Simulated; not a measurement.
# Single-point calculation of Al4O (part 1 of 2)

- system: Al4O (slab, 5 atoms in the cell)
- method: DFT LDA, scalar-relativistic, plane waves, PAW, PAW set soft_1, spin-polarised

The structure derives from an entry of the Crystallography Open Database. Figures and captions count atoms from 1; the log counts them from 0 in places.

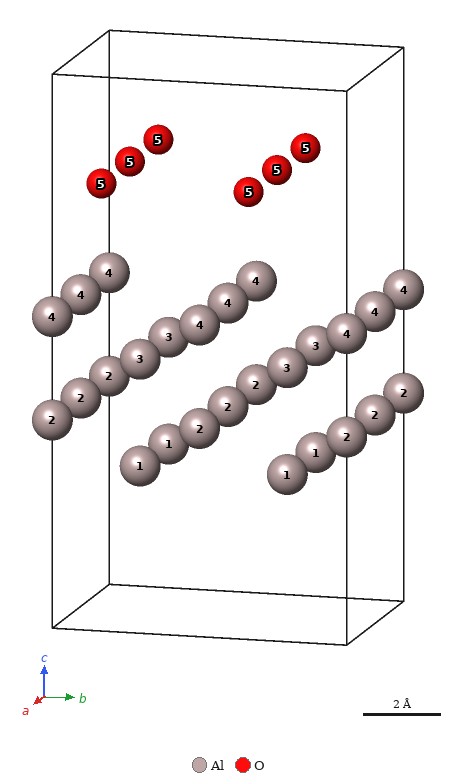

Fig. 1: The structure as given in the input (ball-and-stick view of the 2 × 2 repeat of the cell, with the vacuum cut short, seen slightly off an axis; atoms are numbered from 1 in the order of the input). An atom can appear more than once, as a periodic image.

Input:
```yaml
crystal:
  lattice:
    - [2.817186551, 0.0, 0.0]
    - [0.0, 3.9841034282, 0.0]
    - [0.0, 0.0, 21.1723116114]
  atoms:
    - { symbol: Al, position: [0.5, 0.5, 0.1889259932] }
    - { symbol: Al, position: [0.0, 0.0, 0.2554559642] }
    - { symbol: Al, position: [0.5, 0.5, 0.3237193632] }
    - { symbol: Al, position: [0.0, 0.0, 0.385990522] }
    - { symbol: O, position: [0.0, 0.3333333333, 0.5574408609], spin: 2.0 }
basis:
  ecutwfc: 420
kpoints:
  mp_grid: { grid: [9, 7, 1] }
hamiltonian:
  xc: lda
  pseudopotentials: { kind: paw, paw: { folder: soft_1 } }
scf:
  occupations: { method: gaussian, width: 0.1 }
output:
  forces: true
  eigenvalues: true
  populations: true
  write_density: true
  write_potential: true
  elf: true
  volumetric_format: npy
magnetization:
  spin_polarized: true
efield:
  axis: 3
  dipole_correction: true
  ramp_width: 0.04
```

Command:
```bash
dft run input.yaml --threads 1 --pin off --max-ram 3072MiB --backend cpu --events-out ev --progress --plain --runs-dir out
```

Log:
```
Warning: [file] the record states the generating functional pbe (its physics header spells it `PBE`), which answers neither for hamiltonian.xc's functional nor for the lda family's — results may be inconsistent (PPs are generated against a specific XC)
Warning: [file] the record states the generating functional pbe (its physics header spells it `PBE`), which answers neither for hamiltonian.xc's functional nor for the lda family's — results may be inconsistent (PPs are generated against a specific XC)
Engine: dft, aarch64-unknown-linux-gnu
Pseudopotentials: kind: paw
Pseudopotential: Al, paw, valence charge 3, recommended cutoff 420 eV (normal), [file]
Pseudopotential: O, paw, valence charge 6, recommended cutoff 420 eV (normal), [file]
Functional definition: SPW92
  exchange = slater_x
  correlation = pw_c
Crystal: 5 atoms, lattice volume = 237.637 Å³
Basis set: ecut = 420 eV, 4679 PW (Γ)
Bands: 15, of which v1, the nominal top of the filled ones, is band 9 counted from 1 (8 counted from 0)
Symmetry: 2 space group operations
k-points: 20 of 63 (time reversal used)
Non-local potential: Al, projectors of the file, l = 0: 2, l = 1: 2, l = 2: 1
Non-local potential: O, projectors of the file, l = 0: 2, l = 1: 2, l = 2: 1
PAW form: soft (Blöchl's): semilocal exchange-correlation on the pseudo side does not see the compensation charge
PAW frozen core: Al, regenerated for the run's functional, and the local potential with it (the file was generated under x = pbe(κ = 0.804, μ = 0.2195149727645171), c = pbe(β = 0.06672455060314922))
PAW frozen core: O, regenerated for the run's functional, and the local potential with it (the file was generated under x = pbe(κ = 0.804, μ = 0.2195149727645171), c = pbe(β = 0.06672455060314922))
PAW one-centre angular grid: Al, 110 points (default); XC on 64 Gauss nodes
PAW one-centre angular grid: O, 110 points (default); XC on 64 Gauss nodes
Starting moments: Σ|m| = 2 μB on 1 of 5 sites
Initial wavefunctions: pseudopotential atomic-orbital guess
Functional: x = slater, c = lda
SCF iter   1: F=—  HF=-2600.714160 eV  |F-HF|=—  |Δ(HF+E_count)|=         —  Δρ=5.57e-2 (↑1.02e-2 ↓5.57e-2)  dr2=4.79e1  dr2_m=1.53e0  M=0.490 μB ∫|m|=0.685 μB  β_m=0.30  ethr=3.10e-3  p=-0.000 e·Å  D=-7.49e-8 V/Å  ΔV_dip=0.00 eV  dr2_dipole=2.83e1  V_vac-E_F(+/−)=7.33/7.33 eV  ⟨swp⟩=8.9  Hψ=4694  notcnv=0
efield: sawtooth ramp at fractional position 0.8532 (placed from the atoms, in the widest stretch of the axis that holds none; the zero of the levels goes with the place), width 0.0400; the density the first Hamiltonian is built on has a dipole p = -0.000 e·Å; the dipole correction subtracts the counter field D = -7.49e-8 V/Å, which shifts the + side's vacuum level by +0.00 eV against the − side's; the planar-averaged density in the ramp window peaks in size at 4.7e-7 e/Å³
preconditioner: auto → LDOS  [metal: Δε(μ)=0.033 eV  Ē_g=6.109 eV  σ=0.100 eV  W_gap=0.18  n_scr=20 (ndim 8)  ℏωp=9.6 eV  f_vac=0.461  D(μ)=3.71/eV (n_scr^D=16)]
spin=Collinear: LDOS preconditioning applied to the charge; magnetization (m = ρ↑ − ρ↓) channel mixes plain (no charge-response kernel on spin).
SCF iter   2: F=—  HF=-2599.988573 eV  |F-HF|=—  |Δ(HF+E_count)|=   7.26e-1  Δρ=4.24e-2 (↑1.29e-2 ↓4.24e-2)  dr2=4.01e1  dr2_m=5.31e-1  M=0.628 μB ∫|m|=0.733 μB  β_m=0.30  ethr=3.10e-3  p=-0.090 e·Å  D=-6.88e-2 V/Å  ΔV_dip=1.46 eV  dr2_dipole=2.26e1  V_vac-E_F(+/−)=7.83/6.37 eV  ⟨swp⟩=2.0  Hψ=1035  notcnv=0  defer=41  κ⁻¹=1.0e0(r=1)
SCF iter   3: F=—  HF=-2600.461772 eV  |F-HF|=—  |Δ(HF+E_count)|=   4.73e-1  Δρ=5.21e-2 (↑1.69e-2 ↓5.21e-2)  dr2=2.86e1  dr2_m=2.12e0  M=2.712 μB ∫|m|=2.750 μB  β_m=1.00  ethr=3.10e-3  p=-0.496 e·Å  D=-3.78e-1 V/Å  ΔV_dip=8.00 eV  dr2_dipole=2.01e1  V_vac-E_F(+/−)=9.24/1.25 eV  ⟨swp⟩=5.5  Hψ=2109  notcnv=0  defer=51  κ⁻¹=2.6e-3(r=2)
SCF iter   4: F=—  HF=-2599.086926 eV  |F-HF|=—  |Δ(HF+E_count)|=    1.37e0  Δρ=1.55e-2 (↑1.53e-2 ↓1.55e-2)  dr2=1.18e1  dr2_m=3.19e-2  M=2.530 μB ∫|m|=2.539 μB  β_m=0.30  ethr=3.10e-3  p=-0.237 e·Å  D=-1.81e-1 V/Å  ΔV_dip=3.83 eV  dr2_dipole=5.66e0  V_vac-E_F(+/−)=7.80/3.98 eV  ⟨swp⟩=3.9  Hψ=1712  notcnv=0  defer=35  κ⁻¹=4.2e-4(r=3)
SCF iter   5: F=—  HF=-2599.176821 eV  |F-HF|=—  |Δ(HF+E_count)|=   8.99e-2  Δρ=1.41e-2 (↑1.41e-2 ↓1.24e-2)  dr2=9.07e0  dr2_m=2.28e-2  M=2.462 μB ∫|m|=2.472 μB  β_m=0.30  ethr=3.10e-3  p=-0.236 e·Å  D=-1.79e-1 V/Å  ΔV_dip=3.80 eV  dr2_dipole=4.53e0  V_vac-E_F(+/−)=7.68/3.88 eV  ⟨swp⟩=1.6  Hψ=827  notcnv=0  defer=34  κ⁻¹=2.3e-5(r=4)
SCF iter   6: F=—  HF=-2599.133066 eV  |F-HF|=—  |Δ(HF+E_count)|=   4.38e-2  Δρ=1.27e-2 (↑1.27e-2 ↓5.44e-3)  dr2=4.13e0  dr2_m=4.72e-2  M=2.276 μB ∫|m|=2.296 μB  β_m=0.30  ethr=3.10e-3  p=-0.218 e·Å  D=-1.66e-1 V/Å  ΔV_dip=3.51 eV  dr2_dipole=2.06e0  V_vac-E_F(+/−)=7.52/4.01 eV  ⟨swp⟩=1.4  Hψ=622  notcnv=0  defer=34  κ⁻¹=1.1e-5(r=5)
SCF iter   7: F=—  HF=-2599.147602 eV  |F-HF|=—  |Δ(HF+E_count)|=   1.45e-2  Δρ=1.11e-2 (↑1.11e-2 ↓2.45e-3)  dr2=1.86e0  dr2_m=6.74e-2  M=2.134 μB ∫|m|=2.170 μB  β_m=0.30  ethr=3.10e-3  p=-0.202 e·Å  D=-1.53e-1 V/Å  ΔV_dip=3.25 eV  dr2_dipole=8.47e-1  V_vac-E_F(+/−)=7.48/4.23 eV  ⟨swp⟩=1.1  Hψ=779  notcnv=0  defer=33  κ⁻¹=3.6e-6(r=6)
SCF iter   8: F=—  HF=-2599.154489 eV  |F-HF|=—  |Δ(HF+E_count)|=   6.89e-3  Δρ=9.11e-3 (↑9.11e-3 ↓5.04e-3)  dr2=2.39e-1  dr2_m=1.08e-1  M=1.977 μB ∫|m|=2.019 μB  β_m=0.30  ethr=3.10e-3  p=-0.196 e·Å  D=-1.49e-1 V/Å  ΔV_dip=3.16 eV  dr2_dipole=1.06e-1  V_vac-E_F(+/−)=7.47/4.31 eV  ⟨swp⟩=1.1  Hψ=637  notcnv=0  defer=32  κ⁻¹=5.9e-7(r=7)
SCF iter   9: F=—  HF=-2599.184896 eV  |F-HF|=—  |Δ(HF+E_count)|=   3.04e-2  Δρ=7.02e-3 (↑7.02e-3 ↓4.92e-3)  dr2=5.96e-2  dr2_m=7.68e-2  M=1.945 μB ∫|m|=1.979 μB  β_m=0.30  ethr=1.33e-3  p=-0.196 e·Å  D=-1.49e-1 V/Å  ΔV_dip=3.16 eV  dr2_dipole=2.44e-2  V_vac-E_F(+/−)=7.54/4.38 eV  ⟨swp⟩=1.1  Hψ=619  notcnv=0  defer=33  κ⁻¹=4.0e-7(r=8)
SCF iter  10: F=—  HF=-2599.206749 eV  |F-HF|=—  |Δ(HF+E_count)|=   2.19e-2  Δρ=5.36e-3 (↑5.36e-3 ↓3.37e-3)  dr2=4.94e-2  dr2_m=4.11e-2  M=1.943 μB ∫|m|=1.976 μB  β_m=0.30  ethr=3.31e-4  p=-0.203 e·Å  D=-1.55e-1 V/Å  ΔV_dip=3.27 eV  dr2_dipole=2.45e-2  V_vac-E_F(+/−)=7.63/4.36 eV  ⟨swp⟩=1.1  Hψ=618  notcnv=0  defer=34  κ⁻¹=3.6e-7(r=8)
SCF iter  11: F=—  HF=-2599.216983 eV  |F-HF|=—  |Δ(HF+E_count)|=   1.02e-2  Δρ=4.09e-3 (↑3.94e-3 ↓4.09e-3)  dr2=9.46e-4  dr2_m=3.51e-2  M=1.912 μB ∫|m|=1.941 μB  β_m=0.30  ethr=2.75e-4  p=-0.201 e·Å  D=-1.53e-1 V/Å  ΔV_dip=3.24 eV  dr2_dipole=3.43e-4  V_vac-E_F(+/−)=7.69/4.45 eV  ⟨swp⟩=1.0  Hψ=719  notcnv=0  defer=35  κ⁻¹=3.7e-6(r=8)
SCF iter  12: F=—  HF=-2599.226120 eV  |F-HF|=—  |Δ(HF+E_count)|=   9.14e-3  Δρ=4.58e-3 (↑2.77e-3 ↓4.58e-3)  dr2=5.02e-2  dr2_m=2.93e-2  M=1.875 μB ∫|m|=1.906 μB  β_m=0.30  ethr=5.26e-6  p=-0.201 e·Å  D=-1.53e-1 V/Å  ΔV_dip=3.24 eV  dr2_dipole=2.42e-2  V_vac-E_F(+/−)=7.73/4.49 eV  ⟨swp⟩=2.3  Hψ=946  notcnv=0  defer=33  κ⁻¹=2.0e-6(r=8)
SCF iter  13: F=—  HF=-2599.234993 eV  |F-HF|=—  |Δ(HF+E_count)|=   8.87e-3  Δρ=5.57e-3 (↑1.70e-3 ↓5.57e-3)  dr2=2.29e-1  dr2_m=2.82e-2  M=1.822 μB ∫|m|=1.855 μB  β_m=1.20  ethr=5.26e-6  p=-0.200 e·Å  D=-1.52e-1 V/Å  ΔV_dip=3.22 eV  dr2_dipole=1.12e-1  V_vac-E_F(+/−)=7.75/4.53 eV  ⟨swp⟩=2.1  Hψ=908  notcnv=0  defer=32
Mixer restart at iter 13: flushing history
spin-set hold released at iteration 13 (site moments contracting): the magnetisation degrees of freedom join the quasi-Newton model from the next iteration; the mixer history was flushed
SCF iter  14: F=—  HF=-2599.251474 eV  |F-HF|=—  |Δ(HF+E_count)|=   1.65e-2  Δρ=7.44e-3 (↑2.58e-3 ↓7.44e-3)  dr2=1.41e0  dr2_m=1.37e-2  M=1.670 μB ∫|m|=1.713 μB  β_m=0.65  ethr=5.26e-6  p=-0.202 e·Å  D=-1.54e-1 V/Å  ΔV_dip=3.25 eV  dr2_dipole=6.80e-1  V_vac-E_F(+/−)=7.85/4.60 eV  ⟨swp⟩=3.0  Hψ=1182  notcnv=0  defer=32  recentre
density mixer auto → msr1: a metal under ldos (density of states about μ 1.38 of a free-electron gas's, 20 screened modes)
SCF iter  15: F=—  HF=-2599.243328 eV  |F-HF|=—  |Δ(HF+E_count)|=   8.15e-3  Δρ=6.00e-3 (↑6.48e-4 ↓6.00e-3)  dr2=5.73e-1  dr2_m=1.83e-2  M=1.762 μB ∫|m|=1.798 μB  β_m=0.82  ethr=5.26e-6  p=-0.203 e·Å  D=-1.55e-1 V/Å  ΔV_dip=3.28 eV  dr2_dipole=2.74e-1  V_vac-E_F(+/−)=7.83/4.55 eV  ⟨swp⟩=2.7  Hψ=1159  notcnv=0  defer=31
SCF iter  16: F=—  HF=-2599.219873 eV  |F-HF|=—  |Δ(HF+E_count)|=   2.35e-2  Δρ=2.77e-3 (↑2.77e-3 ↓1.81e-3)  dr2=1.40e-2  dr2_m=1.07e-2  M=1.886 μB ∫|m|=1.910 μB  β_m=0.83  ethr=5.26e-6  p=-0.224 e·Å  D=-1.70e-1 V/Å  ΔV_dip=3.61 eV  dr2_dipole=4.50e-3  V_vac-E_F(+/−)=8.08/4.48 eV  ⟨swp⟩=3.0  Hψ=1123  notcnv=0  defer=31
SCF iter  17: F=—  HF=-2599.233178 eV  |F-HF|=—  |Δ(HF+E_count)|=   1.33e-2  Δρ=5.47e-4 (↑5.47e-4 ↓4.35e-4)  dr2=3.27e-3  dr2_m=2.86e-4  M=1.903 μB ∫|m|=1.929 μB  β_m=0.91  ethr=5.26e-6  p=-0.216 e·Å  D=-1.64e-1 V/Å  ΔV_dip=3.48 eV  dr2_dipole=1.28e-3  V_vac-E_F(+/−)=7.94/4.46 eV  ⟨swp⟩=2.9  Hψ=1308  notcnv=0  defer=31
SCF iter  18: F=—  HF=-2599.233770 eV  |F-HF|=—  |Δ(HF+E_count)|=   5.93e-4  Δρ=2.32e-4 (↑7.26e-5 ↓2.32e-4)  dr2=3.61e-4  dr2_m=2.99e-5  M=1.910 μB ∫|m|=1.937 μB  β_m=0.88  ethr=5.26e-6  p=-0.214 e·Å  D=-1.63e-1 V/Å  ΔV_dip=3.45 eV  dr2_dipole=3.61e-5  V_vac-E_F(+/−)=7.92/4.46 eV  ⟨swp⟩=3.0  Hψ=967  notcnv=0  defer=31
SCF iter  19: F=—  HF=-2599.233769 eV  |F-HF|=—  |Δ(HF+E_count)|=   1.35e-6  Δρ=5.99e-5 (↑3.73e-5 ↓5.99e-5)  dr2=1.30e-4  dr2_m=2.04e-6  M=1.913 μB ∫|m|=1.940 μB  β_m=0.74  ethr=2.01e-6  p=-0.215 e·Å  D=-1.64e-1 V/Å  ΔV_dip=3.47 eV  dr2_dipole=5.06e-6  V_vac-E_F(+/−)=7.92/4.46 eV  ⟨swp⟩=2.3  Hψ=864  notcnv=0  defer=31
SCF iter  20: F=—  HF=-2599.233759 eV  |F-HF|=—  |Δ(HF+E_count)|=   1.01e-5  Δρ=2.71e-5 (↑1.16e-5 ↓2.71e-5)  dr2=2.83e-5  dr2_m=4.81e-7  M=1.913 μB ∫|m|=1.940 μB  β_m=0.81  ethr=7.24e-7  p=-0.215 e·Å  D=-1.64e-1 V/Å  ΔV_dip=3.47 eV  dr2_dipole=1.79e-5  V_vac-E_F(+/−)=7.92/4.46 eV  ⟨swp⟩=1.2  Hψ=617  notcnv=0  defer=31
SCF iter  21: F=—  HF=-2599.233784 eV  |F-HF|=—  |Δ(HF+E_count)|=   2.49e-5  Δρ=1.76e-5 (↑6.36e-6 ↓1.76e-5)  dr2=4.93e-6  dr2_m=2.64e-7  M=1.912 μB ∫|m|=1.940 μB  β_m=0.91  ethr=1.57e-7  p=-0.215 e·Å  D=-1.64e-1 V/Å  ΔV_dip=3.46 eV  dr2_dipole=2.32e-6  V_vac-E_F(+/−)=7.92/4.46 eV  ⟨swp⟩=1.4  Hψ=644  notcnv=0  defer=31
SCF iter  22: F=—  HF=-2599.233784 eV  |F-HF|=—  |Δ(HF+E_count)|=   2.35e-7  Δρ=4.32e-6 (↑2.00e-6 ↓4.32e-6)  dr2=1.48e-7  dr2_m=6.25e-9  M=1.912 μB ∫|m|=1.939 μB  β_m=0.83  ethr=2.74e-8  p=-0.215 e·Å  D=-1.64e-1 V/Å  ΔV_dip=3.46 eV  dr2_dipole=2.99e-8  V_vac-E_F(+/−)=7.92/4.46 eV  ⟨swp⟩=1.8  Hψ=741  notcnv=0  defer=31
SCF iter  23: F=—  HF=-2599.233784 eV  |F-HF|=—  |Δ(HF+E_count)|=   3.26e-8  Δρ=5.29e-6 (↑9.09e-7 ↓5.29e-6)  dr2=3.29e-7  dr2_m=1.43e-8  M=1.912 μB ∫|m|=1.939 μB  β_m=0.83  ethr=5.56e-10  p=-0.215 e·Å  D=-1.64e-1 V/Å  ΔV_dip=3.46 eV  dr2_dipole=1.36e-7  V_vac-E_F(+/−)=7.92/4.46 eV  ⟨swp⟩=18.2  Hψ=5134  notcnv=0
iter 24 did not close the SCF: its close was put off for the exchange–correlation potential of the local minority spin (scf_convergence_deferred on its scf_iter line)
SCF iter  24: F=-2599.233784 eV  HF=-2599.233784 eV  |F-HF|=2.07e-9  |Δ(HF+E_count)|=   1.41e-8  Δρ=1.67e-6 (↑6.73e-7 ↓1.67e-6)  dr2=3.50e-9  dr2_m=2.00e-9  M=1.912 μB ∫|m|=1.939 μB  β_m=0.91  ethr=5.56e-10  p=-0.215 e·Å  D=-1.64e-1 V/Å  ΔV_dip=3.46 eV  dr2_dipole=1.92e-10  V_vac-E_F(+/−)=7.92/4.46 eV  ⟨swp⟩=8.2  Hψ=3728  notcnv=0
iter 25 met the thresholds in force, and the SCF goes on: an eigenvalue changes by 7.25 meV, over its tolerance of 1.00 meV (output.eigenvalues, Limitations)
SCF iter  25: F=-2599.233784 eV  HF=-2599.233784 eV  |F-HF|=1.63e-9  |Δ(HF+E_count)|=   2.11e-8  Δρ=4.25e-7 (↑1.18e-7 ↓4.25e-7)  dr2=1.72e-9  dr2_m=8.93e-11  M=1.912 μB ∫|m|=1.939 μB  β_m=0.94  ethr=1.95e-11  p=-0.215 e·Å  D=-1.64e-1 V/Å  ΔV_dip=3.46 eV  dr2_dipole=3.95e-10  V_vac-E_F(+/−)=7.92/4.46 eV  ⟨swp⟩=7.1  Hψ=3690  notcnv=0
SCF iter  26: F=-2599.233784 eV  HF=-2599.233784 eV  |F-HF|=1.09e-11  |Δ(HF+E_count)|=  1.99e-10  Δρ=1.26e-7 (↑3.83e-8 ↓1.26e-7)  dr2=5.23e-11  dr2_m=9.52e-12  M=1.912 μB ∫|m|=1.939 μB  ethr=9.54e-12  p=-0.215 e·Å  D=-1.64e-1 V/Å  ΔV_dip=3.46 eV  dr2_dipole=7.13e-13  V_vac-E_F(+/−)=7.92/4.46 eV  ⟨swp⟩=6.4  Hψ=3110  notcnv=0
SCF 1 converged in 26 iterations: F = -2599.233784 eV  dr2 = 5.23e-11
  greatest PAW one-centre occupation: 0.889 electrons in one spin orbital (limit 2), on the O atom at site 4 (counted from 0), in its partial waves of l = 0
```

Cost: the LDA single point behind this (5 atoms in its input) took 62 s (wall time) on one thread of Arm Neoverse N1, with a peak memory of 0.43 GiB. The host was shared, so the time is rough. The program was a development build.
